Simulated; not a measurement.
# SrFe2As2: parallel and opposed starts

Aim: find out whether SrFe2As2 carries moments, and which collinear order costs least.

Method: PBE; plane-wave spin-polarised DFT, collinear, PAW, self-consistent single point; PAW set soft_1.

## (1) Set-up

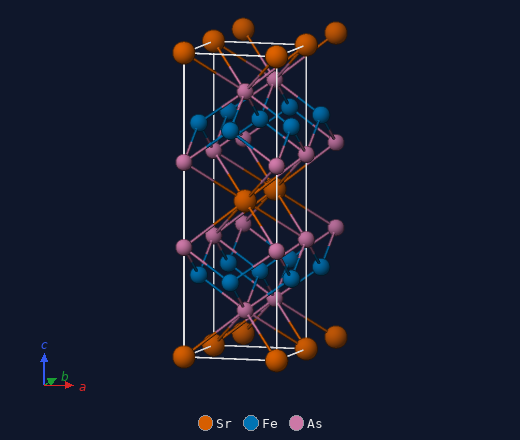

The starting structure, seen slightly off an axis (strontium orange, iron blue, arsenic pink). 1×2×1 cells are drawn. This picture shows the conventional cell, with its axes. Some periodic images of atoms are drawn too.

## (2) Start 1: ferro ++

The first start has every moment pointing the same way.

input.yaml

```yaml
crystal:
  lattice:
    - [-1.96215, 1.96215, 6.1822]
    - [1.96215, -1.96215, 6.1822]
    - [1.96215, 1.96215, -6.1822]
  atoms:
    - { symbol: Sr, position: [0.0, 0.0, 0.0] }
    - { symbol: Fe, position: [0.25, 0.75, 0.5], spin: 2.8 }
    - { symbol: Fe, position: [0.75, 0.25, 0.5], spin: 2.8 }
    - { symbol: As, position: [0.36, 0.36, 0.0] }
    - { symbol: As, position: [0.64, 0.64, 0.0] }
magnetization:
  spin_polarized: true
kpoints:
  mp_grid: { grid: [12, 12, 12] }
hamiltonian:
  xc: pbe
  pseudopotentials: { kind: paw, paw: { folder: soft_1 } }
scf:
  occupations: { method: fermi_dirac, width: 0.05 }
  lower_state_search: "off"
checkpoint:
  write: ground.run
  compress: false
  write_wavefunctions: false
  write_every: 100000
output:
  write_density: true
  write_potential: true
  elf: true
  volumetric_format: npy
```

On the command line:

```bash
$ dft run input.yaml --threads 4 --pin off --max-ram 8192MiB --backend cpu --events-out ev --progress --plain --runs-dir out
```

Numbers of over 12 decimals in the logs are rounded to 6 here.

Output:

```text
basis.fft_grid_basis auto: the FFT boxes are laid along the combinations [[1, -1, 0], [0, 1, 0], [1, 0, 1]] of the cell's own vectors, 5.550, 6.776 and 3.924 Å long. The dense box has 40×48×27 points. Along the cell's own vectors, as sized, it would have 48×48×48, 2.13 times as many. Of the 16 symmetry operations that the crystal satisfies within crystal.symmetry.tolerance (time reversal apart; of a slab, those that  [...]
Engine: dft, aarch64-unknown-linux-gnu
Pseudopotentials: kind: paw
Pseudopotential: Sr, paw, valence charge 10, recommended cutoff 420 eV (normal), soft_1/Sr.paw
Pseudopotential: Fe, paw, valence charge 16, recommended cutoff 420 eV (normal), soft_1/Fe.paw
Pseudopotential: As, paw, valence charge 15, recommended cutoff 420 eV (normal), soft_1/As.paw
Functional definition: PBE
  parameter kappa = 0.804
  parameter beta = 0.066725
  exchange = pbe_x(kappa = kappa, mu = beta*pi^2/3)
  correlation = pbe_c(beta = beta)
Crystal: 5 atoms, lattice volume = 95.207 Å³
Basis set: ecut = 420 eV, 1897 PW (Γ), FFT grids on a1−a2, a2, a1+a3
Bands: 47, of which v1, the nominal top of the filled ones, is band 36 counted from 1 (35 counted from 0)
Symmetry: 16 space group operations
Space group: I4/mmm (ITA 139), of the structure as read, at distance tolerance 4.6e-5 Å
Magnetic group: BNS 139.531 (UNI 1191), of the structure as read, at distance tolerance 4.6e-5 Å
k-points: 163 of 1728
Non-local potential: Sr, projectors of the file, l = 0: 3, l = 1: 2, l = 2: 2
Non-local potential: Fe, projectors of the file, l = 0: 3, l = 1: 2, l = 2: 3, l = 3: 1
Non-local potential: As, projectors of the file, l = 0: 2, l = 1: 2, l = 2: 3, l = 3: 1
PAW form: soft (Blöchl's): semilocal exchange-correlation on the pseudo side does not see the compensation charge
PAW one-centre angular grid: Sr, 110 points (default); XC on 64 Gauss nodes
PAW one-centre angular grid: Fe, 590 points (default); XC on 64 Gauss nodes
PAW one-centre angular grid: As, 590 points (default); XC on 64 Gauss nodes
Initial density: superposition of atomic densities (chi_scale 0.1, normalization cell, long waves kept (reshape's long-wave potential 0.03 eV rms))
Starting moments: Σ|m| = 5.6 μB on 2 of 5 sites
Initial wavefunctions: pseudopotential atomic-orbital guess
Functional: x = pbe(κ = 0.804, μ = 0.219515), c = pbe(β = 0.066725)
SCF iter   1: F=—  HF=-22221.127393 eV  |F-HF|=—  |Δ(HF+E_count)|=         —  Δρ=8.93e-2 (↑2.63e-2 ↓8.93e-2)  dr2=1.21e1  dr2_m=1.93e0  M=3.423 μB ∫|m|=3.859 μB  β_m=0.30  ethr=3.10e-3  ⟨swp⟩=8.0  Hψ=68466  notcnv=0  defer=32
preconditioner: auto → Kerker (q_TF=auto, 2.604 Å⁻¹)  [metal: Δε(μ)=0.001 eV  Ē_g=9.717 eV  σ=0.050 eV  W_gap=0.01  n_scr=32 (ndim 8)  ℏωp=22.2 eV  f_vac=0.000  D(μ)=6.57/eV (n_scr^D=62)]
spin=Collinear: Kerker preconditioning applied to the charge; magnetization (m = ρ↑ − ρ↓) channel mixes plain (no charge-response kernel on spin).
SCF iter   2: F=—  HF=-22220.405007 eV  |F-HF|=—  |Δ(HF+E_count)|=   7.22e-1  Δρ=4.20e-2 (↑4.20e-2 ↓2.25e-2)  dr2=3.12e0  dr2_m=1.79e-1  M=4.425 μB ∫|m|=4.731 μB  β_m=0.30  ethr=3.10e-3  ⟨swp⟩=3.1  Hψ=32572  notcnv=0  defer=699
SCF iter   3: F=—  HF=-22220.108207 eV  |F-HF|=—  |Δ(HF+E_count)|=   2.97e-1  Δρ=2.25e-2 (↑2.07e-2 ↓2.25e-2)  dr2=9.92e-1  dr2_m=2.50e-1  M=4.019 μB ∫|m|=4.395 μB  β_m=0.30  ethr=3.10e-3  ⟨swp⟩=2.7  Hψ=23807  notcnv=0  defer=709
SCF iter   4: F=—  HF=-22219.828688 eV  |F-HF|=—  |Δ(HF+E_count)|=   2.80e-1  Δρ=9.02e-3 (↑8.65e-3 ↓9.02e-3)  dr2=3.07e-2  dr2_m=6.09e-2  M=4.185 μB ∫|m|=4.531 μB  β_m=1.00  ethr=1.38e-3  ⟨swp⟩=3.4  Hψ=25998  notcnv=0  defer=710
SCF iter   5: F=—  HF=-22219.872787 eV  |F-HF|=—  |Δ(HF+E_count)|=   4.41e-2  Δρ=3.20e-3 (↑3.20e-3 ↓3.11e-3)  dr2=4.11e-2  dr2_m=1.04e-3  M=4.160 μB ∫|m|=4.565 μB  β_m=1.00  ethr=4.26e-5  ⟨swp⟩=2.1  Hψ=31293  notcnv=0  defer=755
SCF iter   6: F=—  HF=-22219.879115 eV  |F-HF|=—  |Δ(HF+E_count)|=   6.33e-3  Δρ=3.01e-3 (↑1.76e-3 ↓3.01e-3)  dr2=4.42e-3  dr2_m=4.52e-3  M=4.065 μB ∫|m|=4.494 μB  β_m=0.30  ethr=4.26e-5  ⟨swp⟩=2.0  Hψ=26700  notcnv=0  defer=755
SCF iter   7: F=—  HF=-22219.878640 eV  |F-HF|=—  |Δ(HF+E_count)|=   4.75e-4  Δρ=3.94e-3 (↑1.93e-3 ↓3.94e-3)  dr2=8.78e-3  dr2_m=7.08e-3  M=4.019 μB ∫|m|=4.452 μB  β_m=0.30  ethr=6.14e-6  ⟨swp⟩=2.0  Hψ=21453  notcnv=0  defer=752
SCF iter   8: F=—  HF=-22219.881002 eV  |F-HF|=—  |Δ(HF+E_count)|=   2.36e-3  Δρ=2.99e-3 (↑2.58e-3 ↓2.99e-3)  dr2=1.58e-3  dr2_m=6.68e-3  M=3.997 μB ∫|m|=4.429 μB  β_m=0.30  ethr=6.14e-6  ⟨swp⟩=2.0  Hψ=26326  notcnv=0  defer=752
SCF iter   9: F=—  HF=-22219.882008 eV  |F-HF|=—  |Δ(HF+E_count)|=   1.01e-3  Δρ=3.33e-3 (↑2.47e-3 ↓3.33e-3)  dr2=2.20e-3  dr2_m=7.26e-3  M=3.963 μB ∫|m|=4.397 μB  β_m=0.30  ethr=2.19e-6  ⟨swp⟩=2.2  Hψ=24739  notcnv=0  defer=752
SCF iter  10: F=—  HF=-22219.883248 eV  |F-HF|=—  |Δ(HF+E_count)|=   1.24e-3  Δρ=3.15e-3 (↑2.55e-3 ↓3.15e-3)  dr2=1.45e-3  dr2_m=7.01e-3  M=3.935 μB ∫|m|=4.371 μB  β_m=0.30  ethr=2.19e-6  ⟨swp⟩=1.5  Hψ=15060  notcnv=0  defer=752
[...]
spin-set hold was let go at iteration 30 (at or past its limit, not by a criterion on the site moments or on the charge that they waited for): the magnetisation degrees of freedom join the quasi-Newton model from the next iteration; the mixer history was flushed
[...]
SCF iter  62: F=—  HF=-22219.895678 eV  |F-HF|=—  |Δ(HF+E_count)|=   1.97e-3  Δρ=2.64e-3 (↑2.64e-3 ↓2.13e-3)  dr2=4.57e-4  dr2_m=4.67e-3  M=3.321 μB ∫|m|=3.782 μB  ethr=6.85e-8  ⟨swp⟩=8.5  Hψ=70885  notcnv=0
Mixer restart at iter 62: flushing history
iteration 62: the SCF's residuals had fallen too slowly under its mixing. It goes on by minimising its free energy, and can end on another state than longer mixing would; under `scf.algorithm: density_mixing` no SCF does so, but by `scf.convergence.dm_fallback`
SCF iter  63: F=—  HF=-22219.993959 eV  |F-HF|=—  |Δ(HF+E_count)|=   9.83e-2  Δρ=4.32e-3 (↑3.01e-3 ↓4.32e-3)  dr2=5.79e-3  dr2_m=1.14e-2  M=1.582 μB ∫|m|=1.961 μB  ethr=6.85e-8  ⟨swp⟩=7.6  Hψ=122201  notcnv=0
SCF iter  64: F=—  HF=-22219.998592 eV  |F-HF|=—  |Δ(HF+E_count)|=   4.63e-3  Δρ=2.73e-3 (↑1.76e-3 ↓2.73e-3)  dr2=1.38e-3  dr2_m=4.35e-3  M=1.459 μB ∫|m|=1.793 μB  ethr=6.85e-8  ⟨swp⟩=5.7  Hψ=87224  notcnv=0
SCF iter  65: F=—  HF=-22220.001732 eV  |F-HF|=—  |Δ(HF+E_count)|=   3.14e-3  Δρ=4.53e-4 (↑1.00e-4 ↓4.53e-4)  dr2=2.38e-4  dr2_m=5.30e-5  M=1.244 μB ∫|m|=1.522 μB  ethr=6.85e-8  ⟨swp⟩=5.4  Hψ=65778  notcnv=0
SCF iter  66: F=—  HF=-22220.001775 eV  |F-HF|=—  |Δ(HF+E_count)|=   4.30e-5  Δρ=1.22e-4 (↑1.22e-4 ↓8.15e-5)  dr2=3.92e-6  dr2_m=8.64e-6  M=1.228 μB ∫|m|=1.499 μB  ethr=6.85e-8  ⟨swp⟩=3.8  Hψ=57232  notcnv=0
SCF iter  67: F=—  HF=-22220.001779 eV  |F-HF|=—  |Δ(HF+E_count)|=   3.99e-6  Δρ=2.87e-5 (↑1.19e-5 ↓2.87e-5)  dr2=7.16e-7  dr2_m=2.58e-7  M=1.221 μB ∫|m|=1.491 μB  ethr=5.44e-9  ⟨swp⟩=3.1  Hψ=50981  notcnv=0
SCF iter  68: F=—  HF=-22220.001779 eV  |F-HF|=—  |Δ(HF+E_count)|=   2.47e-7  Δρ=4.56e-6 (↑4.56e-6 ↓1.76e-6)  dr2=1.16e-8  dr2_m=6.14e-9  M=1.219 μB ∫|m|=1.487 μB  ethr=1.39e-10  ⟨swp⟩=2.1  Hψ=47196  notcnv=0
SCF iter  69: F=-22220.001779 eV  HF=-22220.001779 eV  |F-HF|=5.28e-10  |Δ(HF+E_count)|=  5.68e-10  Δρ=6.36e-7 (↑2.57e-7 ↓6.36e-7)  dr2=4.11e-10  dr2_m=5.85e-11  M=1.219 μB ∫|m|=1.487 μB  ethr=1.61e-11  ⟨swp⟩=1.4  Hψ=41407  notcnv=0
SCF iter  70: F=-22220.001779 eV  HF=-22220.001779 eV  |F-HF|=5.20e-10  |Δ(HF+E_count)|=  3.64e-12  Δρ=6.35e-7 (↑2.59e-7 ↓6.35e-7)  dr2=4.09e-10  dr2_m=5.90e-11  M=1.219 μB ∫|m|=1.487 μB  ethr=1.00e-12  ⟨swp⟩=1.7  Hψ=46846  notcnv=0
the search or the solves at the SCF's close seem to have found levels that the self-consistency loop had missed (the run counts 2). By its estimate they hold under 1e-12 electrons; where the run keeps them, the occupations were computed again with them
SCF 1 converged in 70 iterations: F = -22220.001779 eV  dr2 = 4.09e-10
  greatest PAW one-centre occupation: 1.000 electrons in one spin orbital (limit 2), on the Fe atom at site 2 (counted from 0), in its partial waves of l = 1
SCF converged after 70 iterations
Magnetization: 1.2185 μB (36.6093 up, 35.3907 down)
Absolute magnetization: 1.4856 μB (∫|ρ↑−ρ↓|, with the PAW one-centre terms)
Spin contamination: 0.0358 ħ² per cell (⟨S²⟩ above its minimum at these occupations)
Per-site moments (μB) at R_I (Å): [(0.00439001, 1.349101), (0.634757, 0.984818), (0.634757, 0.984818), (-0.035057, 0.984818), (-0.035057, 0.984818)]
Free energy (F): -22220.001779 eV
Harris-Foulkes:  -22220.001779 eV  (|F-HF|=5.20e-10)
Internal energy: -22219.960419 eV  (E = F + TS)
E sigma→0 (E₀):  -22219.981099 eV
Entropy (-TS):   -0.041360 eV (-8.272 meV/atom)
Fermi energy:    12.177068 eV
--- Per-component energies (eV) ---
  E_band       = -1089.676373
  E_kinetic    = 1093.746730
  E_local      = -11679.932352  (includes V_loc(G=0)·N_el)
  E_nonlocal   = 28.271406
  E_hartree    = 5489.575994
  E_xc         = -538.400425
  E_vxc        = -588.892992  (∫ρ·V_xc dr)
  E_paw        = -9483.178128  (= ΣΔE_a)
  E_vpaw       = -922.017343  (= ΣTr[D̂ρ^β])
  E_aug_tail   = -0.002167  (compensation charges beyond the density's cutoff)
  E_ewald      = -7130.041476
  E_smearing   = -0.041360  (= −TS)
  E_closure    = -0.000000  (closes the sum)
  Σ components = -22220.001779   (vs F -22220.001779, Δ=0.00e0)
--- Band table (eV; the first three rows and the last of 326) ---
  k-point 0 ↑: bands = [... 32 lower, 11.2407, 11.7552, 11.8363, 11.8363, 12.5708, 12.9283, 14.2165, 14.2165, ... 7 higher]
  k-point 1 ↑: bands = [... 32 lower, 11.2183, 11.6826, 11.6852, 11.7480, 12.6365, 12.7387, 13.5125, 14.5755, ... 7 higher]
  k-point 2 ↑: bands = [... 32 lower, 11.1819, 11.3475, 11.5051, 11.5180, 12.4417, 12.7319, 12.9292, 14.3877, ... 7 higher]
  k-point 162 ↓: bands = [... 32 lower, 11.4851, 12.4154, 12.5148, 12.6112, 12.6112, 12.9864, 13.7275, 14.6077, ... 7 higher]
```

Run time: 6 min. Hardware: 4 threads of Arm Neoverse V2, shared host; peak memory 3.3 GiB.

The column dr2 measures how far the density is from self-consistency, as an energy; F and HF (Harris–Foulkes) agree once it is small.

Site moment by atom:

```
atom  site moment (μB)
 Sr1             0.004
 Fe2             0.635
 Fe3             0.635
 As4            -0.035
 As5            -0.035
```

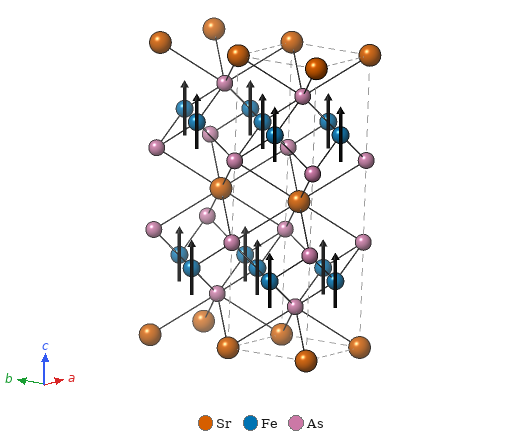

Site moment as arrows, the longest 0.635 μB. Up and down stand for the sign. Arrows give size and sign along the axis of quantisation, drawn up and down the page. 1×2×1 conventional cells are drawn. Some periodic images of atoms are drawn too.

The run ends ferromagnetic, with moments up to 0.635 μB.

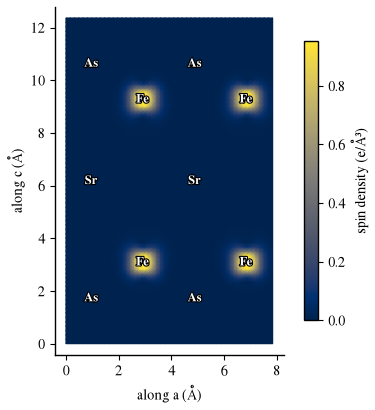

Spin density in the ac plane of the conventional cell at fractional y = 0.000, with atoms of Sr and Fe and As within 0.2 Å of it. The map starts off the cell's origin, so that atoms lie inside it.

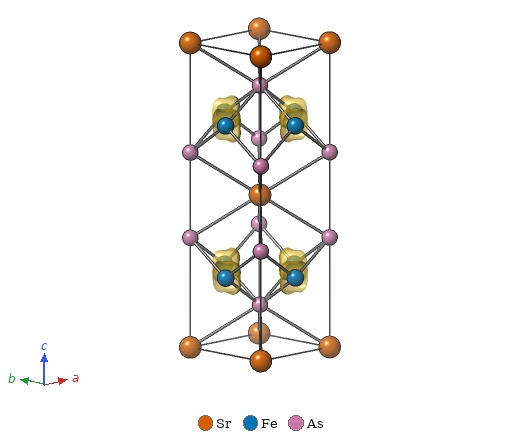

Surface of spin density = 0.1 e/Å³, which holds about 70 % of the integral of its size.

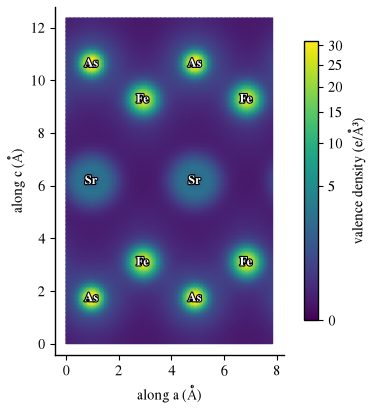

Valence density in the ac plane of the conventional cell at fractional y = 0.000, with atoms of Sr and Fe and As within 0.2 Å of it. It is the smooth field of the valence electrons, not physical close to the nuclei. The map starts off the cell's origin, so that atoms lie inside it. The colour scale is stretched toward low values.

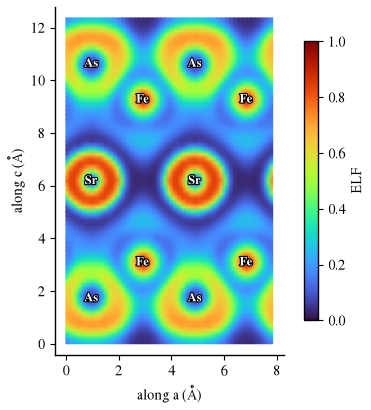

ELF in the ac plane of the conventional cell at fractional y = 0.000, with atoms of Sr and Fe and As within 0.2 Å of it. It is the smooth field of the valence electrons, not physical close to the nuclei. The map starts off the cell's origin, so that atoms lie inside it.

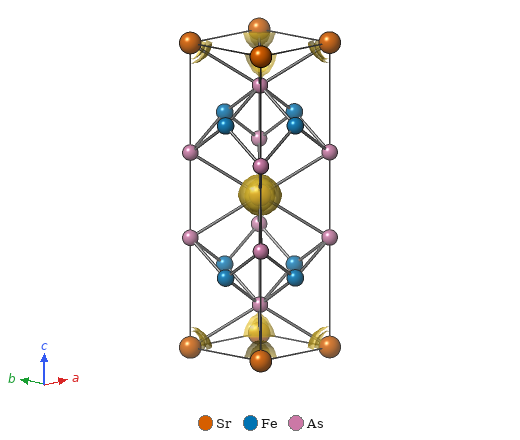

Surface of ELF = 0.81.

## (3) Order 2, typed as antiferro +−

Now an order with opposed moments, at the same cutoff and smearing.

input.yaml, the sections that differ from step 2:

```yaml
crystal:
  lattice:
    - [-1.96215, 1.96215, 6.1822]
    - [1.96215, -1.96215, 6.1822]
    - [1.96215, 1.96215, -6.1822]
  atoms:
    - { symbol: Sr, position: [0.0, 0.0, 0.0] }
    - { symbol: Fe, position: [0.25, 0.75, 0.5], spin: 2.8 }
    - { symbol: Fe, position: [0.75, 0.25, 0.5], spin: -2.8 }
    - { symbol: As, position: [0.36, 0.36, 0.0] }
    - { symbol: As, position: [0.64, 0.64, 0.0] }
# magnetization, kpoints, hamiltonian, scf, checkpoint: as in step 2
# output: removed
```

Output:

```text
[...]
Crystal: 5 atoms, lattice volume = 95.207 Å³
Basis set: ecut = 420 eV, 1897 PW (Γ), FFT grids on a1+a3, a2+a3, a3
Bands: 47, of which v1, the nominal top of the filled ones, is band 36 counted from 1 (35 counted from 0)
Symmetry: 8 space group operations
[...]
k-points: 163 of 1728 (time reversal used)
[...]
Starting moments: Σ|m| = 5.6 μB on 2 of 5 sites
Starting magnetic order: antiferromagnet; an inversion exchanges its spin sublattices: spin-degenerate at every k-point
[...]
SCF iter   1: F=—  HF=-22221.449856 eV  |F-HF|=—  |Δ(HF+E_count)|=         —  Δρ=7.07e-2 (↑7.07e-2 ↓7.07e-2)  dr2=1.35e1  dr2_m=2.30e0  M=0.000 μB ∫|m|=3.735 μB  β_m=0.30  ethr=3.10e-3  ⟨swp⟩=7.7  Hψ=68941  notcnv=0  defer=54
[...]
SCF iter   6: F=—  HF=-22220.107909 eV  |F-HF|=—  |Δ(HF+E_count)|=   4.81e-3  Δρ=4.29e-3 (↑4.29e-3 ↓3.20e-3)  dr2=3.38e-2  dr2_m=4.77e-3  M=0.020 μB ∫|m|=4.345 μB  β_m=0.30  ethr=5.68e-5  ⟨swp⟩=2.0  Hψ=19120  notcnv=0  defer=648
[...]
spin-set hold released at iteration 6 (site moments contracting): the magnetisation degrees of freedom join the quasi-Newton model from the next iteration; the mixer history was flushed
SCF iter   7: F=—  HF=-22220.112539 eV  |F-HF|=—  |Δ(HF+E_count)|=   4.63e-3  Δρ=9.37e-3 (↑3.80e-3 ↓9.37e-3)  dr2=1.51e-1  dr2_m=1.57e-2  M=-0.120 μB ∫|m|=4.288 μB  β_m=0.32  ethr=4.69e-5  ⟨swp⟩=2.0  Hψ=19320  notcnv=0  defer=648  recentre
[...]
SCF iter  20: F=-22220.119751 eV  HF=-22220.119751 eV  |F-HF|=6.29e-8  |Δ(HF+E_count)|=  6.04e-10  Δρ=4.66e-6 (↑4.66e-6 ↓2.70e-6)  dr2=7.49e-8  dr2_m=1.14e-9  M=-0.000 μB ∫|m|=3.945 μB  ethr=1.39e-10  ⟨swp⟩=1.2  Hψ=31470  notcnv=0
SCF 1 converged in 20 iterations: F = -22220.119751 eV  dr2 = 7.49e-8
[...]
SCF converged after 20 iterations
Magnetization: -0.0000 μB (36.0000 up, 36.0000 down)
Absolute magnetization: 3.9468 μB (∫|ρ↑−ρ↓|, with the PAW one-centre terms)
[...]
Per-site moments (μB) at R_I (Å): [(5.661278244474348e-7, 1.349101), (1.743876, 0.984818), (-1.743919, 0.984818), (3.112188838258647e-7, 0.984818), (3.112188836670461e-7, 0.984818)]
Free energy (F): -22220.119751 eV
[...]
Internal energy: -22220.080669 eV  (E = F + TS)
E sigma→0 (E₀):  -22220.100210 eV
Entropy (-TS):   -0.039081 eV (-7.816 meV/atom)
Fermi energy:    12.273973 eV
[...]
```

Wall time 62 s (4 threads); peak memory 1.1 GiB; 4.1 min of CPU time.

Site moment by atom:

| atom | site moment (μB) |
| --- | --- |
| Sr1 | 0.00 |
| Fe2 | 1.74 |
| Fe3 | -1.74 |
| As4 | 0.00 |
| As5 | 0.00 |

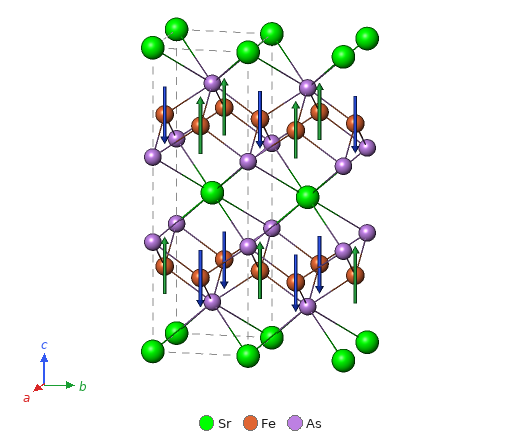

Site moment as arrows, the longest 1.74 μB. Up and down stand for the sign. Arrows give size and sign along the axis of quantisation, drawn up and down the page. The two directions have two colours. 1×2×1 conventional cells are drawn. Some periodic images of atoms are drawn too.

The run ends antiferromagnetic, with moments up to 1.74 μB, 23.6 meV an atom below the first run in free energy.

[end of part 1 of 2]

[Logs and program files are shortened in this print: banners, set-up blocks, solver, clock and traceback lines can be left out without a mark of their own.]

[Logs are printed without paths, hosts, clocks, repeated set-up lines and the standing remarks that a program may print on its own settings, such as how far it seeks lower states.]

[Hosts, paths, dates, database ids (printed as entryN), source tags and the programs' standing remarks are cut or masked in the printed files.]

[Where a cell is said to come from a database of computed structures, the database is the Materials Project.]
